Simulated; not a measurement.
# CH2FNSSi: single points with varied inputs

Aim: run CH2FNSSi under a spread of inputs, and see what each costs and gives.

Computed with an electronic-structure code, Gaussian basis. Level: the settings change from run to run.

## Step 1: The relaxed structure

An earlier PBE0-D4 in a triple-zeta def2 set relaxation fixed the geometry.

SMILES `F[SiH]1N=C1S`, 7 atoms, charge 0, spin multiplicity 1.

Atoms are counted from 1 here; the program's logs count them from 0.

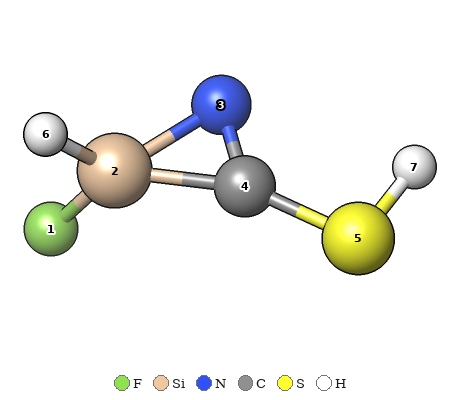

The structure; fluorine green, silicon light orange, nitrogen blue, carbon grey, sulfur yellow, hydrogen white; atoms are numbered from 1 in the order of the file.

## Step 2: LC-wPBE/aug-cc-pVTZ

This run has finite nuclei, high accuracy, the search for lower states set to off.

The input, in.yaml:

```yaml
crystal:
  periodic: [false, false, false]
  atoms:
    - {symbol: F, position_ang: [-2.420202, 0.296619, 0.303489]}
    - {symbol: Si, position_ang: [-0.890679, 0.591790, 0.594749]}
    - {symbol: N, position_ang: [0.226731, 0.775144, -0.727547]}
    - {symbol: C, position_ang: [0.406538, -0.359534, -0.117321]}
    - {symbol: S, position_ang: [1.483840, -1.659109, -0.415251]}
    - {symbol: H, position_ang: [-0.812019, 1.396256, 1.818114]}
    - {symbol: H, position_ang: [2.067190, -1.109267, -1.501832]}
basis:
  gaussian: {orbitals: aug-cc-pVTZ, nuclear_model: gaussian}
hamiltonian: {xc: {name: LC-wPBE}}
accuracy: high
scf: {lower_state_search: off}
output: {forces: true}
```

Run with:

```console
$ dft run in.yaml --threads 2 --pin off --events-out ev --progress --plain --max-ram 4352MiB
```

The program printed:

```text
Functional definition: LC-wPBE
  name "LC-wPBE"
  cite "Vydrov & Scuseria, J. Chem. Phys. 125, 234109 (2006) doi:10.1063/1.2409292"
  cite "Heyd & Scuseria, J. Chem. Phys. 120, 7274 (2004) doi:10.1063/1.1668634"
  cite "Ernzerhof & Perdew, J. Chem. Phys. 109, 3313 (1998) doi:10.1063/1.476928"
  cite "Perdew, Burke & Ernzerhof, Phys. Rev. Lett. 77, 3865 (1996) doi:10.1103/PhysRevLett.77.3865"
  parent pbe
  parameter omega = 0.4/bohr
  exchange = pbe_x_sr(omega) + exact_x_lr(omega)
  correlation = pbe_c
these checks for a lower state are left out or cut short: stability, starts, cluster_reference, orbital_swaps, neighbouring_geometries, increment
4311 factors; integrals over basis functions are off by at most 3.7e-9 eV
1011 factors; integrals over basis functions are off by at most 1.9e-9 eV
mean field evaluation 1: about -23976.0133 eV, gradient 6.1e1 eV
mean field evaluation 2: about -23973.3038 eV, gradient 7.2e1 eV
mean field evaluation 4: about -23983.3398 eV, gradient 4.7e0 eV
mean field evaluation 8: about -23983.3908 eV, gradient 3.8e-1 eV
mean field evaluation 16: about -23983.3918 eV, gradient 2.8e-4 eV
mean field -23983.39183219 eV, -881.3733933062 hartree, gradient 8.3e-8 eV, S^2 0.000000; 0 other end points of the search recorded, 0 dependent functions left out
the calculation of the forces begins
reference -23983.39183219 eV, -881.3733933062 hartree; 27, 27 occupied and 257, 257 virtual orbitals, 4311 factors
Total energy: -23983.39183219 eV, -881.3733933062 hartree
Atom 0 at    -2.420202     0.296619     0.303489 Å, force    -0.397347    -0.087186    -0.077354 eV/Å
Atom 1 at    -0.890679     0.591790     0.594749 Å, force     0.544276     0.092819    -0.008983 eV/Å
Atom 2 at     0.226731     0.775144    -0.727547 Å, force     0.026736    -0.370798     0.230954 eV/Å
Atom 3 at     0.406538    -0.359534    -0.117321 Å, force    -0.212335     0.403665    -0.085230 eV/Å
Atom 4 at     1.483840    -1.659109    -0.415251 Å, force     0.122670     0.045825    -0.167823 eV/Å
Atom 5 at    -0.812019     1.396256     1.818114 Å, force    -0.005935    -0.025715    -0.026405 eV/Å
Atom 6 at     2.067190    -1.109267    -1.501832 Å, force    -0.078065    -0.058611     0.134840 eV/Å
Dipole moment:     0.115334    -0.054515     0.263913 e Å
Checks for a lower state left out: stability, starts, cluster_reference, orbital_swaps, neighbouring_geometries, increment
```

It took 47 s on 2 threads of Arm Neoverse V2, shared host; peak memory 2 GiB.

Largest force 0.552 eV/Å, dipole 1.41 D.

## Step 3: wPBEh/def2-TZVPP

Set apart from the defaults: unrestricted orbitals, finite nuclei.

Changes to in.yaml since step 2:

```diff
@@ -11,6 +11,5 @@
 basis:
-  gaussian: {orbitals: aug-cc-pVTZ, nuclear_model: gaussian}
-hamiltonian: {xc: {name: LC-wPBE}}
-accuracy: high
-scf: {lower_state_search: off}
+  gaussian: {orbitals: def2-TZVPP, nuclear_model: gaussian}
+magnetization: {spin_polarized: true, initial_magnetization: 0}
+hamiltonian: {xc: {name: wPBEh}}
 output: {forces: true}
```

Same command.

The program printed:

```text
Functional definition: wPBEh
  name "wPBEh"
  cite "Heyd, Scuseria & Ernzerhof, J. Chem. Phys. 118, 8207 (2003) doi:10.1063/1.1564060"
  cite "Krukau, Vydrov, Izmaylov & Scuseria, J. Chem. Phys. 125, 224106 (2006) doi:10.1063/1.2404663"
  cite "Heyd & Scuseria, J. Chem. Phys. 120, 7274 (2004) doi:10.1063/1.1668634"
  cite "Ernzerhof & Perdew, J. Chem. Phys. 109, 3313 (1998) doi:10.1063/1.476928"
  cite "Perdew, Burke & Ernzerhof, Phys. Rev. Lett. 77, 3865 (1996) doi:10.1103/PhysRevLett.77.3865"
  parent pbe
  parameter a = 0.25
  parameter omega = 0.11/bohr
  exchange = wpbe_x - a*pbe_x_sr(omega) + a*exact_x_sr(omega)
  correlation = pbe_c
1215 factors; their error is unknown
87 factors; integrals over basis functions are off by at most 5.2e-7 eV
mean field evaluation 1: about -23970.4980 eV, gradient 5.1e1 eV
mean field evaluation 2: about -23892.8061 eV, gradient 1.2e2 eV
mean field evaluation 4: about -23980.1610 eV, gradient 1.8e1 eV
mean field evaluation 8: about -23981.3012 eV, gradient 1.4e-1 eV
mean field evaluation 16: about -23981.3452 eV, gradient 5.4e-4 eV
mean field -23981.34517308 eV, -881.2981799712 hartree, gradient 1.4e-5 eV, S^2 0.000000; 0 other end points of the search recorded, 0 dependent functions left out
the calculation of the forces begins
reference -23981.34521000 eV, -881.2981813281 hartree; 27, 27 occupied and 178, 178 virtual orbitals, 1215 factors
Total energy: -23981.34521000 eV, -881.2981813281 hartree
Atom 0 at    -2.420202     0.296619     0.303489 Å, force    -0.026869    -0.002492    -0.003608 eV/Å
Atom 1 at    -0.890679     0.591790     0.594749 Å, force     0.017862     0.019101     0.023772 eV/Å
Atom 2 at     0.226731     0.775144    -0.727547 Å, force    -0.002691    -0.011730     0.013427 eV/Å
Atom 3 at     0.406538    -0.359534    -0.117321 Å, force    -0.010559     0.030712    -0.006697 eV/Å
Atom 4 at     1.483840    -1.659109    -0.415251 Å, force     0.025108    -0.012264    -0.018932 eV/Å
Atom 5 at    -0.812019     1.396256     1.818114 Å, force     0.000625    -0.012142    -0.020237 eV/Å
Atom 6 at     2.067190    -1.109267    -1.501832 Å, force    -0.003475    -0.011185     0.012275 eV/Å
Dipole moment:     0.138389    -0.069261     0.235961 e Å
```

It took 10 s on 2 threads of Arm Neoverse V2, shared host; peak memory 0.69 GiB.

Largest force 0.035 eV/Å, dipole 1.36 D, ⟨S²⟩ 0.000.

## Step 4: SVWN5/pcseg-2

Set apart from the defaults: coordinates scaled by 1.05, a grid of angular degree 23, relativity set to scalar.

The input, in.yaml:

```yaml
crystal:
  periodic: [false, false, false]
  atoms:
    - {symbol: F, position_ang: [-2.541212, 0.311450, 0.318663]}
    - {symbol: Si, position_ang: [-0.935213, 0.621380, 0.624487]}
    - {symbol: N, position_ang: [0.238067, 0.813902, -0.763924]}
    - {symbol: C, position_ang: [0.426865, -0.377511, -0.123188]}
    - {symbol: S, position_ang: [1.558032, -1.742064, -0.436014]}
    - {symbol: H, position_ang: [-0.852620, 1.466069, 1.909020]}
    - {symbol: H, position_ang: [2.170550, -1.164730, -1.576923]}
basis:
  gaussian: {orbitals: pcseg-2, final_grid: {core_spheres: 8, valence_spheres: 7, degree: 23}}
hamiltonian: {xc: {name: SVWN5}, pseudopotentials: {relativity: scalar}}
```

Launched as before.

The program printed:

```text
Functional definition: SVWN5
  name "SVWN5"
  cite "Dirac, Proc. Camb. Phil. Soc. 26, 376 (1930) doi:10.1017/S0305004100016108"
  cite "Slater, Phys. Rev. 81, 385 (1951) doi:10.1103/PhysRev.81.385"
  cite "Vosko, Wilk & Nusair, Can. J. Phys. 58, 1200 (1980) doi:10.1139/p80-159"
  exchange = slater_x
  correlation = vwn5_c
1079 factors; their error is unknown
mean field evaluation 1: about -23913.6229 eV, gradient 8.8e1 eV
mean field evaluation 2: about -23742.8089 eV, gradient 2.1e2 eV
mean field evaluation 4: about -23923.1244 eV, gradient 6.1e1 eV
mean field evaluation 8: about -23930.6145 eV, gradient 7.0e-1 eV
mean field evaluation 16: about -23930.5583 eV, gradient 5.7e-4 eV
mean field -23930.55830003 eV, -879.4317968112 hartree, gradient 4.9e-5 eV, S^2 0.000000; 0 other end points of the search recorded, 0 dependent functions left out
reference -23930.55834586 eV, -879.4317984954 hartree; 27, 27 occupied and 159, 159 virtual orbitals, 1079 factors
Total energy: -23930.55834586 eV, -879.4317984954 hartree
Relativity: scalar
```

It took 1.1 s on 2 threads of Arm Neoverse V2, shared host.

## Step 5: wB97/x2c-TZVPPall

This run has unrestricted orbitals, the search for lower states set to off.

The input, in.yaml:

```yaml
crystal:
  periodic: [false, false, false]
  atoms:
    - {symbol: F, position_ang: [-2.420202, 0.296619, 0.303489]}
    - {symbol: Si, position_ang: [-0.890679, 0.591790, 0.594749]}
    - {symbol: N, position_ang: [0.226731, 0.775144, -0.727547]}
    - {symbol: C, position_ang: [0.406538, -0.359534, -0.117321]}
    - {symbol: S, position_ang: [1.483840, -1.659109, -0.415251]}
    - {symbol: H, position_ang: [-0.812019, 1.396256, 1.818114]}
    - {symbol: H, position_ang: [2.067190, -1.109267, -1.501832]}
basis:
  gaussian: {orbitals: x2c-TZVPPall}
magnetization: {spin_polarized: true, initial_magnetization: 0}
hamiltonian: {xc: {name: wB97}}
scf: {lower_state_search: off}
output: {forces: true}
```

The command is unchanged.

The program printed:

```text
Functional definition: wB97
  name "wB97"
  cite "Chai & Head-Gordon, J. Chem. Phys. 128, 084106 (2008) doi:10.1063/1.2834918"
  cite "Becke, J. Chem. Phys. 107, 8554 (1997) doi:10.1063/1.475007"
  parameter omega = 0.4/bohr
  parameter cx1 = 1.13116
  parameter cx2 = -2.74915
  parameter cx3 = 12.0900
  parameter cx4 = -5.71642
  parameter css1 = -2.55352
  parameter css2 = 11.8926
  parameter css3 = -26.9452
  parameter css4 = 17.0927
  parameter cos1 = 3.99051
  parameter cos2 = -17.0066
  parameter cos3 = 1.07292
  parameter cos4 = 8.88211
  # The coefficients of nought are those of the uniform gas.
  exchange = spin_sum(e_x_unif_sr(omega)*poly(b97_u_x, 1, cx1, cx2, cx3, cx4)) + exact_x_lr(omega)
  correlation = spin_sum(e_c_pw_same_spin*poly(b97_u_same, 1, css1, css2, css3, css4))
      + integral(e_c_pw_opposite_spin*poly(b97_u_opposite, 1, cos1, cos2, cos3, cos4))
these checks for a lower state are left out or cut short: stability, starts, cluster_reference, orbital_swaps, neighbouring_geometries, increment
1203 factors; their error is unknown
331 factors; integrals over basis functions are off by at most 2.9e-5 eV
mean field evaluation 1: about -24035.4989 eV, gradient 3.9e1 eV
mean field evaluation 2: about -24034.0683 eV, gradient 4.4e1 eV
mean field evaluation 4: about -24041.3761 eV, gradient 2.5e0 eV
mean field evaluation 8: about -24041.4093 eV, gradient 1.1e-1 eV
mean field evaluation 16: about -24041.3825 eV, gradient 1.5e-4 eV
mean field -24041.38246171 eV, -883.5045096336 hartree, gradient 6.5e-6 eV, S^2 0.000000; 0 other end points of the search recorded, 0 dependent functions left out
the calculation of the forces begins
reference -24041.38245227 eV, -883.5045092865 hartree; 27, 27 occupied and 178, 178 virtual orbitals, 1203 factors
Total energy: -24041.38245227 eV, -883.5045092865 hartree
Relativity: scalar
Atom 0 at    -2.420202     0.296619     0.303489 Å, force    -0.247799    -0.044977    -0.021959 eV/Å
Atom 1 at    -0.890679     0.591790     0.594749 Å, force     0.538348     0.024168    -0.130977 eV/Å
Atom 2 at     0.226731     0.775144    -0.727547 Å, force    -0.067740     0.030305     0.062044 eV/Å
Atom 3 at     0.406538    -0.359534    -0.117321 Å, force    -0.268733     0.088817     0.218923 eV/Å
Atom 4 at     1.483840    -1.659109    -0.415251 Å, force     0.179243     0.047353    -0.235262 eV/Å
Atom 5 at    -0.812019     1.396256     1.818114 Å, force    -0.016924    -0.068715    -0.086811 eV/Å
Atom 6 at     2.067190    -1.109267    -1.501832 Å, force    -0.116394    -0.076952     0.194043 eV/Å
Dipole moment:     0.107635    -0.054512     0.263316 e Å
Checks for a lower state left out: stability, starts, cluster_reference, orbital_swaps, neighbouring_geometries, increment
```

Wall time 11 s (2 threads of Arm Neoverse V2, shared host).

Largest force 0.555 eV/Å, dipole 1.39 D, ⟨S²⟩ 0.000.

## Step 6: wB97X-V/def2-TZVPD

Options: finite nuclei.

Changes to in.yaml since step 5:

```diff
@@ -11,6 +11,3 @@
 basis:
-  gaussian: {orbitals: x2c-TZVPPall}
-magnetization: {spin_polarized: true, initial_magnetization: 0}
-hamiltonian: {xc: {name: wB97}}
-scf: {lower_state_search: off}
-output: {forces: true}
+  gaussian: {orbitals: def2-TZVPD, nuclear_model: gaussian}
+hamiltonian: {xc: {name: wB97X-V}}
```

Launched as before.

The program printed:

```text
Functional definition: wB97X-V
  name "wB97X-V"
  cite "Mardirossian & Head-Gordon, Phys. Chem. Chem. Phys. 16, 9904 (2014) doi:10.1039/C3CP54374A"
  cite "Becke, J. Chem. Phys. 107, 8554 (1997) doi:10.1063/1.475007"
  cite "Vydrov & Van Voorhis, J. Chem. Phys. 133, 244103 (2010) doi:10.1063/1.3521275"
  parameter omega = 0.3/bohr
  parameter cx = 0.167
  parameter cx1 = 0.603
  parameter cx2 = 1.194
  parameter css0 = 0.556
  parameter css1 = -0.257
  parameter cos0 = 1.219
  parameter cos1 = -1.850
  parameter b = 6.0
  parameter c = 0.01
  exchange = spin_sum(e_x_unif_sr(omega)*poly(b97_u_x, 1 - cx, cx1, cx2)) + cx*exact_x_sr(omega) + exact_x_lr(omega)
  correlation = spin_sum(e_c_pw_same_spin*poly(b97_u_same, css0, css1))
      + integral(e_c_pw_opposite_spin*poly(b97_u_opposite, cos0, cos1)) + vv10(b, c)
1232 factors; their error is unknown
336 factors; integrals over basis functions are off by at most 3.6e-5 eV
mean field evaluation 1: about -23981.7325 eV, gradient 5.6e1 eV
mean field evaluation 2: about -23979.2496 eV, gradient 6.7e1 eV
mean field evaluation 4: about -23987.9058 eV, gradient 4.2e0 eV
mean field evaluation 8: about -23987.9508 eV, gradient 1.4e-1 eV
mean field evaluation 16: about -23987.9766 eV, gradient 1.8e-4 eV
mean field -23987.97657600 eV, -881.5418795335 hartree, gradient 4.6e-5 eV, S^2 0.000000; 0 other end points of the search recorded, 0 dependent functions left out
reference -23987.97657300 eV, -881.5418794231 hartree; 27, 27 occupied and 194, 194 virtual orbitals, 1232 factors
Total energy: -23987.97657300 eV, -881.5418794231 hartree
```

It took 13 s on 2 threads of Arm Neoverse V2, shared host; peak memory 0.58 GiB.

## Step 7: B2GP-PLYP/aug-cc-pVTZ

Options: the search for lower states set to off.

Changes to in.yaml since step 6:

```diff
@@ -11,3 +11,5 @@
 basis:
-  gaussian: {orbitals: def2-TZVPD, nuclear_model: gaussian}
-hamiltonian: {xc: {name: wB97X-V}}
+  gaussian: {orbitals: aug-cc-pVTZ}
+hamiltonian: {xc: {name: B2GP-PLYP}}
+scf: {lower_state_search: off}
+output: {forces: true}
```

Launched as before.

The program printed:

```text
Functional definition: B2GP-PLYP
  name "B2GP-PLYP"
  cite "Karton, Tarnopolsky, Lamère, Schatz & Martin, J. Phys. Chem. A 112, 12868 (2008) doi:10.1021/jp801805p"
  cite "Becke, Phys. Rev. A 38, 3098 (1988) doi:10.1103/PhysRevA.38.3098"
  cite "Lee, Yang & Parr, Phys. Rev. B 37, 785 (1988) doi:10.1103/PhysRevB.37.785"
  parameter a = 0.65
  parameter c = 0.36
  exchange = (1 - a)*b88_x + a*exact_x
  correlation = (1 - c)*lyp_c + c*(mp2_os + mp2_ss)
these checks for a lower state are left out or cut short: starts, cluster_reference, orbital_swaps, neighbouring_geometries, increment
1655 factors; integrals over basis functions are off by at most 1.2e-3 eV
mean field evaluation 1: about -23962.5101 eV, gradient 5.6e1 eV
mean field evaluation 2: about -23962.7383 eV, gradient 5.6e1 eV
mean field evaluation 4: about -23969.0389 eV, gradient 7.5e0 eV
mean field evaluation 8: about -23969.1920 eV, gradient 5.7e-1 eV
mean field evaluation 16: about -23969.1944 eV, gradient 7.0e-4 eV
mean field -23969.19438578 eV, -880.8516467738 hartree, gradient 4.5e-6 eV, S^2 0.000000; 0 other end points of the search recorded, 0 dependent functions left out
13 core orbitals not correlated: weight in the atoms' cores, before any rotation towards them, 1.000 or more for the frozen orbitals, at most 0.000 for the correlated occupied ones
reference -23969.19452532 eV, -880.8516519020 hartree; 14, 14 occupied and 257, 257 virtual orbitals, 1655 factors
second order -28.44784915 eV of doubles, -0.00000000 eV of singles
the calculation of the forces begins
Total energy: -23979.43575102 eV, -881.2280100045 hartree
Atom 0 at    -2.420202     0.296619     0.303489 Å, force    -0.315272    -0.059988    -0.072693 eV/Å
Atom 1 at    -0.890679     0.591790     0.594749 Å, force     0.025949     0.223966     0.496187 eV/Å
Atom 2 at     0.226731     0.775144    -0.727547 Å, force     0.134407     0.301963    -0.369708 eV/Å
Atom 3 at     0.406538    -0.359534    -0.117321 Å, force    -0.030171    -0.166657     0.148256 eV/Å
Atom 4 at     1.483840    -1.659109    -0.415251 Å, force     0.247003    -0.174763    -0.157522 eV/Å
Atom 5 at    -0.812019     1.396256     1.818114 Å, force    -0.013410    -0.080739    -0.134319 eV/Å
Atom 6 at     2.067190    -1.109267    -1.501832 Å, force    -0.048505    -0.043781     0.089799 eV/Å
Dipole moment:     0.121834    -0.061788     0.257285 e Å
Checks for a lower state left out: starts, cluster_reference, orbital_swaps, neighbouring_geometries, increment
```

Wall time 46 s (2 threads of Arm Neoverse V2, shared host); peak memory 1.1 GiB.

Largest force 0.545 eV/Å, dipole 1.40 D.

## Step 8: r2SCANh/6-31G*

This run has multiplicity 3, high accuracy.

Changes to in.yaml since step 7:

```diff
@@ -11,5 +11,6 @@
 basis:
-  gaussian: {orbitals: aug-cc-pVTZ}
-hamiltonian: {xc: {name: B2GP-PLYP}}
-scf: {lower_state_search: off}
+  gaussian: {orbitals: "6-31G*"}
+magnetization: {spin_polarized: true, initial_magnetization: 2}
+hamiltonian: {xc: {name: r2SCANh}}
+accuracy: high
 output: {forces: true}
```

Launched as before.

The program printed:

```text
Functional definition: r2SCANh
  name "r2SCANh"
  cite "Bursch, Neugebauer, Ehlert & Grimme, J. Chem. Phys. 156, 134105 (2022) doi:10.1063/5.0086040"
  cite "Furness, Kaplan, Ning, Perdew & Sun, J. Phys. Chem. Lett. 11, 8208 (2020) doi:10.1021/acs.jpclett.0c02405"
  cite "Furness, Kaplan, Ning, Perdew & Sun, J. Phys. Chem. Lett. 11, 9248 (2020) doi:10.1021/acs.jpclett.0c03077"
  parent r2scan
  parameter a = 0.1
  parameter k0 = 0.174
  parameter k1 = 0.065
  parameter a1 = 4.9479
  exchange = (1 - a)*r2scan_x(k0 = k0, k1 = k1, a1 = a1) + a*exact_x
  correlation = r2scan_c
1843 factors; integrals over basis functions are off by at most 4.1e-9 eV
mean field evaluation 1: about -23968.1114 eV, gradient 4.8e1 eV
mean field evaluation 2: about -23848.5546 eV, gradient 1.2e2 eV
mean field evaluation 4: about -23977.3013 eV, gradient 2.4e1 eV
mean field evaluation 8: about -23980.4572 eV, gradient 3.9e-1 eV
mean field evaluation 16: about -23980.5173 eV, gradient 2.9e-3 eV
mean field evaluation 32: about -23980.5173 eV, gradient 1.0e-6 eV
mean field -23980.51731066 eV, -881.2677565882 hartree, gradient 8.5e-8 eV, S^2 2.013231; 3 other end points of the search recorded, 0 dependent functions left out
the calculation of the forces begins
reference -23980.51731289 eV, -881.2677566703 hartree; 28, 26 occupied and 59, 61 virtual orbitals, 1843 factors
Total energy: -23980.51731289 eV, -881.2677566703 hartree
Atom 0 at    -2.420202     0.296619     0.303489 Å, force    -0.232850    -0.012347     0.059620 eV/Å
Atom 1 at    -0.890679     0.591790     0.594749 Å, force    -0.295580     0.777797    -0.042916 eV/Å
Atom 2 at     0.226731     0.775144    -0.727547 Å, force    -1.286429     3.665338    -1.055579 eV/Å
Atom 3 at     0.406538    -0.359534    -0.117321 Å, force     1.338317    -3.349291     0.692094 eV/Å
Atom 4 at     1.483840    -1.659109    -0.415251 Å, force     0.693529    -1.131392     0.179823 eV/Å
Atom 5 at    -0.812019     1.396256     1.818114 Å, force    -0.046505    -0.007060     0.045834 eV/Å
Atom 6 at     2.067190    -1.109267    -1.501832 Å, force    -0.170483     0.056956     0.121124 eV/Å
Dipole moment:    -0.060440     0.180077     0.244464 e Å
```

It took 24 s on 2 threads of Arm Neoverse V2, shared host; peak memory 0.58 GiB.

Largest force 4.025 eV/Å, dipole 1.49 D, ⟨S²⟩ 2.013.

[end of part 1 of 2]
